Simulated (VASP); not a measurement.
# A VASP study of Au (Gold) (PBEsol): structure first, properties next, part 3 of 5

How well does PBEsol reproduce what experiment finds for Au (Gold)? The cell is relaxed first, and properties follow on it. Left out of this account: 1 further run (phonons: it ended without a result to show). The start is a cell from a database of measured crystal structures.

VASP 6.6.1, plane waves and PAW; the level of theory is named at each step.

Still holding for the runs below: This run has no spin polarisation. Its electron count is odd, so without a moment it is a metal by construction. The k-mesh is coarse for a metal.

So far. Step 7 (Volume scan with PBEsol, volume scale 0.96): The run ends at a pressure of 8.14 GPa.

The database entry behind the starting cell differs from later determinations by our own check (about 0.15 % short), so it need not match the best structure at ambient conditions.

**8. Volume scan with PBEsol, volume scale 0.98**

Level of this step: PBEsol; plane waves and PAW (Au) (VASP).

Contents of INCAR:

```
SYSTEM = Au
PREC = Accurate
ENCUT = 400
EDIFF = 1E-06
NELM = 100
ISMEAR = 1
SIGMA = 0.2
LREAL = .FALSE.
ALGO = Normal
GGA = PS
NBANDS = 11
LASPH = .TRUE.
LORBIT = 11
LWAVE = .FALSE.
LCHARG = .FALSE.
KPAR = 2
ISIF = 2
```

Contents of POSCAR:

```
Au
1.0
    0.0000000000      2.0267290772      2.0267290772
    2.0267290772      0.0000000000      2.0267290772
    2.0267290772      2.0267290772      0.0000000000
Au
1
Direct
    0.0000000000      0.0000000000      0.0000000000
```

Contents of KPOINTS:

```
Automatic mesh
0
Gamma
9 9 9
0 0 0
```

The projector-augmented-wave data sets are Au (PBE family, release 64).

Run with:

```bash
$ mpirun -np 2 vasp_std
```

The program printed:

```text
[... set-up lines as in an earlier step ...]
 entering main loop
       N       E                     dE             d eps       ncg     rms          rms(c)
DAV:   1     0.334708335138E+02    0.33471E+02   -0.48285E+03   885   0.704E+02
DAV:   2    -0.386820863158E+01   -0.37339E+02   -0.34364E+02   866   0.159E+02
DAV:   3    -0.427853309408E+01   -0.41032E+00   -0.40978E+00   875   0.156E+01
DAV:   4    -0.427993150263E+01   -0.13984E-02   -0.13984E-02   863   0.105E+00
[...]
DAV:   9    -0.394409884304E+01    0.60129E-05   -0.17595E-05   866   0.343E-02    0.125E-02
DAV:  10    -0.394410140857E+01   -0.25655E-05   -0.12342E-06   863   0.936E-03    0.808E-04
DAV:  11    -0.394410147349E+01   -0.64916E-07   -0.35645E-08   457   0.160E-03
   1 F= -.39441015E+01 E0= -.39446397E+01  d E =0.161458E-02
```

Run time: 2 s. Hardware: 2 MPI ranks of Intel Xeon 6975P-C (Granite Rapids), shared host; peak memory 0.23 GiB.

Parts of OUTCAR (step 8):

```text
  Total        0.3974310      0.3974310      0.3974310      0.0000000      0.0000000     -0.0000000
  in kB       38.2432856     38.2432856     38.2432856      0.0000000      0.0000000     -0.0000000
  external PRESSURE =      38.2432856 kB  Pullay stress =       0.0000000 kB

 POSITION                                       TOTAL-FORCE (eV/Angst)
 -----------------------------------------------------------------------------------
      0.00000      0.00000      0.00000         0.000000      0.000000      0.000000
 -----------------------------------------------------------------------------------
    total drift:                                0.000000     -0.000000      0.000000

  FREE ENERGIE OF THE ION-ELECTRON SYSTEM (eV)
  ---------------------------------------------------
  free  energy   TOTEN  =        -3.9441014735 eV

  energy  without entropy=       -3.9457160564  energy(sigma->0) =       -3.94463967

[... 1 part as in an earlier step ...]

[... 2 further parts left out ...]
[key lines of the parts left out:]
E-fermi :   9.4759
```

The pressure falls from 8.14 to 3.82 GPa.

The run ends at a pressure of 3.82 GPa.

**9. Volume scan with PBEsol, volume scale 1**

INCAR is that of step 8.

Contents of POSCAR:

```
Au
1.0
    0.0000000000      2.0404236080      2.0404236080
    2.0404236080      0.0000000000      2.0404236080
    2.0404236080      2.0404236080      0.0000000000
Au
1
Direct
    0.0000000000      0.0000000000      0.0000000000
```

KPOINTS is that of step 8.

Run with:

```bash
$ mpirun -np 2 vasp_std
```

The program printed:

```text
[... set-up lines as in an earlier step ...]
 entering main loop
       N       E                     dE             d eps       ncg     rms          rms(c)
DAV:   1     0.347210617649E+02    0.34721E+02   -0.48491E+03   866   0.708E+02
DAV:   2    -0.384688091794E+01   -0.38568E+02   -0.36435E+02   896   0.162E+02
DAV:   3    -0.428254078353E+01   -0.43566E+00   -0.43593E+00   868   0.163E+01
DAV:   4    -0.428378099905E+01   -0.12402E-02   -0.12402E-02   866   0.103E+00
[...]
DAV:   9    -0.394834397035E+01    0.81729E-05   -0.47393E-05   866   0.556E-02    0.208E-02
DAV:  10    -0.394834607136E+01   -0.21010E-05   -0.13878E-06   854   0.112E-02    0.103E-03
DAV:  11    -0.394834611929E+01   -0.47928E-07   -0.63213E-08   436   0.204E-03
   1 F= -.39483461E+01 E0= -.39486916E+01  d E =0.103640E-02
```

Wall time 2 s (2 MPI ranks); peak memory 0.23 GiB; 3 s of CPU time.

From OUTCAR (step 9):

```text
  Total        0.0011381      0.0011381      0.0011381     -0.0000000      0.0000000     -0.0000000
  in kB        0.1073284      0.1073284      0.1073284     -0.0000000      0.0000000     -0.0000000
  external PRESSURE =       0.1073284 kB  Pullay stress =       0.0000000 kB

 POSITION                                       TOTAL-FORCE (eV/Angst)
 -----------------------------------------------------------------------------------
      0.00000      0.00000      0.00000        -0.000000      0.000000      0.000000
 -----------------------------------------------------------------------------------
    total drift:                                0.000000     -0.000000      0.000000

  FREE ENERGIE OF THE ION-ELECTRON SYSTEM (eV)
  ---------------------------------------------------
  free  energy   TOTEN  =        -3.9483461193 eV

  energy  without entropy=       -3.9493825145  energy(sigma->0) =       -3.94869158

[... 2 parts as in an earlier step ...]

[... 1 further part left out ...]
[key lines of the parts left out:]
E-fermi :   9.2307
```

The pressure falls from 3.82 to 0.01 GPa.

The run ends at a pressure of 0.01 GPa.

**10. Volume scan with PBEsol, volume scale 1.02**

INCAR is that of step 9.

Contents of POSCAR:

```
Au
1.0
    0.0000000000      2.0539367409      2.0539367409
    2.0539367409      0.0000000000      2.0539367409
    2.0539367409      2.0539367409      0.0000000000
Au
1
Direct
    0.0000000000      0.0000000000      0.0000000000
```

KPOINTS is that of step 9.

Run with:

```bash
$ mpirun -np 2 vasp_std
```

The program printed:

```text
[... set-up lines as in an earlier step ...]
 entering main loop
       N       E                     dE             d eps       ncg     rms          rms(c)
DAV:   1     0.381135546498E+02    0.38114E+02   -0.49340E+03   842   0.717E+02
DAV:   2    -0.378751217526E+01   -0.41901E+02   -0.39373E+02   878   0.168E+02
DAV:   3    -0.427799229728E+01   -0.49048E+00   -0.49025E+00   874   0.174E+01
DAV:   4    -0.427959684860E+01   -0.16046E-02   -0.16045E-02   863   0.119E+00
[...]
DAV:   9    -0.394492462211E+01    0.13516E-04   -0.10105E-04   860   0.815E-02    0.245E-02
DAV:  10    -0.394492601284E+01   -0.13907E-05   -0.35273E-06   848   0.165E-02    0.323E-03
DAV:  11    -0.394492609031E+01   -0.77473E-07   -0.40710E-08   442   0.159E-03
   1 F= -.39449261E+01 E0= -.39449905E+01  d E =0.193269E-03
```

The job ended after 2 s (2 MPI ranks; peak memory 0.23 GiB).

Parts of OUTCAR (step 10):

```text
  Total       -0.3611444     -0.3611444     -0.3611444      0.0000000      0.0000000      0.0000000
  in kB      -33.3887554    -33.3887554    -33.3887554      0.0000000      0.0000000      0.0000000
  external PRESSURE =     -33.3887554 kB  Pullay stress =       0.0000000 kB

  FREE ENERGIE OF THE ION-ELECTRON SYSTEM (eV)
  ---------------------------------------------------
  free  energy   TOTEN  =        -3.9449260903 eV

  energy  without entropy=       -3.9451193592  energy(sigma->0) =       -3.94499051

[... 2 parts as in an earlier step ...]

[... 2 further parts left out ...]
[key lines of the parts left out:]
E-fermi :   8.9991
```

The pressure falls from 0.01 to -3.34 GPa.

The run ends at a pressure of -3.34 GPa.

**11. Volume scan with PBEsol, volume scale 1.04**

INCAR is that of step 10.

Contents of POSCAR:

```
Au
1.0
    0.0000000000      2.0672743662      2.0672743662
    2.0672743662      0.0000000000      2.0672743662
    2.0672743662      2.0672743662      0.0000000000
Au
1
Direct
    0.0000000000      0.0000000000      0.0000000000
```

KPOINTS is that of step 10.

Run with:

```bash
$ mpirun -np 2 vasp_std
```

The program printed:

```text
[... set-up lines as in an earlier step ...]
 entering main loop
       N       E                     dE             d eps       ncg     rms          rms(c)
DAV:   1     0.383506538721E+02    0.38351E+02   -0.49128E+03   818   0.706E+02
DAV:   2    -0.377388471766E+01   -0.42125E+02   -0.39388E+02   875   0.167E+02
DAV:   3    -0.426685668609E+01   -0.49297E+00   -0.49267E+00   866   0.176E+01
DAV:   4    -0.426845198592E+01   -0.15953E-02   -0.15953E-02   845   0.117E+00
[...]
DAV:   9    -0.393491893254E+01    0.14096E-04   -0.10093E-04   872   0.807E-02    0.226E-02
DAV:  10    -0.393492052671E+01   -0.15942E-05   -0.36800E-06   851   0.170E-02    0.293E-03
DAV:  11    -0.393492059591E+01   -0.69193E-07   -0.56192E-08   448   0.193E-03
   1 F= -.39349206E+01 E0= -.39349384E+01  d E =0.533034E-04
```

The job ended after 2 s (2 MPI ranks; peak memory 0.23 GiB).

From OUTCAR (step 11):

```text
  Total       -0.6875768     -0.6875768     -0.6875768      0.0000000      0.0000000     -0.0000000
  in kB      -62.3458318    -62.3458318    -62.3458318      0.0000000      0.0000000     -0.0000000
  external PRESSURE =     -62.3458318 kB  Pullay stress =       0.0000000 kB

 POSITION                                       TOTAL-FORCE (eV/Angst)
 -----------------------------------------------------------------------------------
      0.00000      0.00000      0.00000        -0.000000      0.000000     -0.000000
 -----------------------------------------------------------------------------------
    total drift:                                0.000000      0.000000      0.000000

  FREE ENERGIE OF THE ION-ELECTRON SYSTEM (eV)
  ---------------------------------------------------
  free  energy   TOTEN  =        -3.9349205959 eV

  energy  without entropy=       -3.9349738993  energy(sigma->0) =       -3.93493836

[... 1 part as in an earlier step ...]

[... 2 further parts left out ...]
[key lines of the parts left out:]
E-fermi :   8.7475
```

The pressure falls from -3.34 to -6.23 GPa.

The run ends at a pressure of -6.23 GPa.

**12. Volume scan with PBEsol, volume scale 1.06**

A prediction first. A parabola through the 6 pressures of evenly scaled cells so far, P = 0.00 -178.9 t +514 t² GPa with t = ln(V/V₁) and V₁ the volume at scale 1, gives -8.68 GPa at t = +0.0583.

INCAR is that of step 11.

Contents of POSCAR:

```
Au
1.0
    0.0000000000      2.0804420739      2.0804420739
    2.0804420739      0.0000000000      2.0804420739
    2.0804420739      2.0804420739      0.0000000000
Au
1
Direct
    0.0000000000      0.0000000000      0.0000000000
```

KPOINTS is that of step 11.

Run with:

```bash
$ mpirun -np 2 vasp_std
```

The program printed:

```text
[... set-up lines as in an earlier step ...]
 entering main loop
       N       E                     dE             d eps       ncg     rms          rms(c)
DAV:   1     0.377045186946E+02    0.37705E+02   -0.47825E+03   882   0.701E+02
DAV:   2    -0.380274595354E+01   -0.41507E+02   -0.38813E+02   875   0.165E+02
DAV:   3    -0.424978710281E+01   -0.44704E+00   -0.44683E+00   863   0.167E+01
DAV:   4    -0.425121991953E+01   -0.14328E-02   -0.14328E-02   854   0.111E+00
[...]
DAV:   9    -0.391916497390E+01    0.87769E-05   -0.35268E-05   860   0.464E-02    0.124E-02
DAV:  10    -0.391916778256E+01   -0.28087E-05   -0.16168E-06   839   0.123E-02    0.553E-04
DAV:  11    -0.391916782365E+01   -0.41090E-07   -0.35674E-08   436   0.146E-03
   1 F= -.39191678E+01 E0= -.39192661E+01  d E =0.294883E-03
```

Elapsed: 2 s, on 2 MPI ranks; peak memory 0.23 GiB.

OUTCAR, selected parts (step 12):

```text
  Total       -0.9855891     -0.9855891     -0.9855891     -0.0000000     -0.0000000     -0.0000000
  in kB      -87.6818311    -87.6818311    -87.6818311     -0.0000000     -0.0000000     -0.0000000
  external PRESSURE =     -87.6818311 kB  Pullay stress =       0.0000000 kB

 POSITION                                       TOTAL-FORCE (eV/Angst)
 -----------------------------------------------------------------------------------
      0.00000      0.00000      0.00000        -0.000000     -0.000000     -0.000000
 -----------------------------------------------------------------------------------
    total drift:                                0.000000      0.000000      0.000000

  FREE ENERGIE OF THE ION-ELECTRON SYSTEM (eV)
  ---------------------------------------------------
  free  energy   TOTEN  =        -3.9191678237 eV

  energy  without entropy=       -3.9194627071  energy(sigma->0) =       -3.91926612

[... 1 part as in an earlier step ...]

[... 2 further parts left out ...]
[key lines of the parts left out:]
E-fermi :   8.5103
```

The pressure falls from -6.23 to -8.77 GPa. The parabola predicted -8.68 GPa, +0.09 GPa off.

**13. Comparing the runs**

Times are for 2 MPI ranks of Intel Xeon 6975P-C (Granite Rapids), shared host. The runs compared:

```
no.  volume scale  energy above the lowest point (meV/atom)  pressure (GPa)   time  memory (GiB)
  1          0.94                                     39.72           13.05  1.8 s          0.22
  2          0.96                                     16.99           8.140    2 s          0.23
  3          0.98                                      4.05           3.824    2 s          0.23
  4             1                                         0         0.01073    2 s          0.23
  5          1.02                                       3.7          -3.339    2 s          0.23
  6          1.04                                     13.75          -6.235    2 s          0.23
  7          1.06                                     29.43          -8.768    2 s          0.23
```

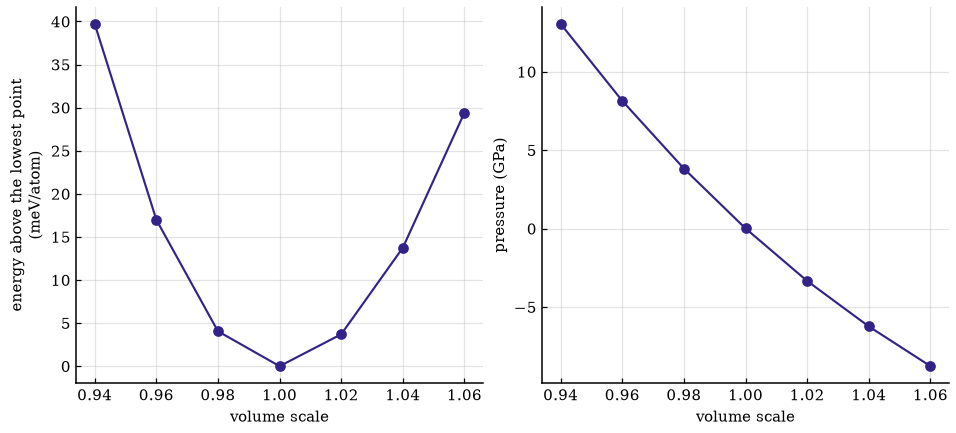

The series as plots.

**14. Fit for PBEsol**

This step: Birch-Murnaghan fit, PBEsol; plane waves and PAW (VASP 6.6.1).

Derived from the runs above.

Numbers from this step:

| Quantity | Value |
| --- | --- |
| pressure derivative of the bulk modulus | 6.291 |
| r.m.s. error of the fit | 6.40e-5 eV/atom |
| minimum inside the sampled range | yes |
| bulk modulus | 178.1 GPa |
| equilibrium volume of the fit | 16.99 Å³/atom |

The energy above the fitted minimum by volume:

```
volume (Å³/atom)  energy above the fitted minimum (eV/atom)
          15.970                                     0.0396
          16.310                                     0.0169
          16.650                                    0.00397
          16.990                                    -8.5e-5
          17.330                                    0.00362
          17.669                                     0.0137
          18.009                                     0.0293
```

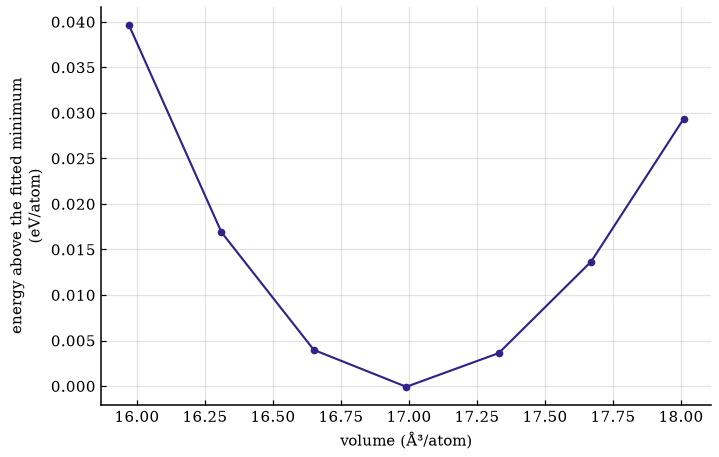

Energy above the fitted minimum against volume.

The fitted volume lies +0.01 % from the relaxed one.

[end of part 3 of 5]

[Lines on the potential files, build, host, timing and source positions are cut from VASP's logs without a mark.]

[Logs are printed without paths, hosts, clocks, repeated set-up lines and the standing remarks that a program may print on its own settings, such as how far it seeks lower states.]

[Hosts, paths, dates, database ids (printed as entryN), source tags and the programs' standing remarks are cut or masked in the printed files.]

[A measured line is paired with the nearest computed mode of its activity, which favours agreement.]

[In band tables of VASP the shares of atoms and orbitals are scaled to a sum of 1 inside the atoms' spheres.]
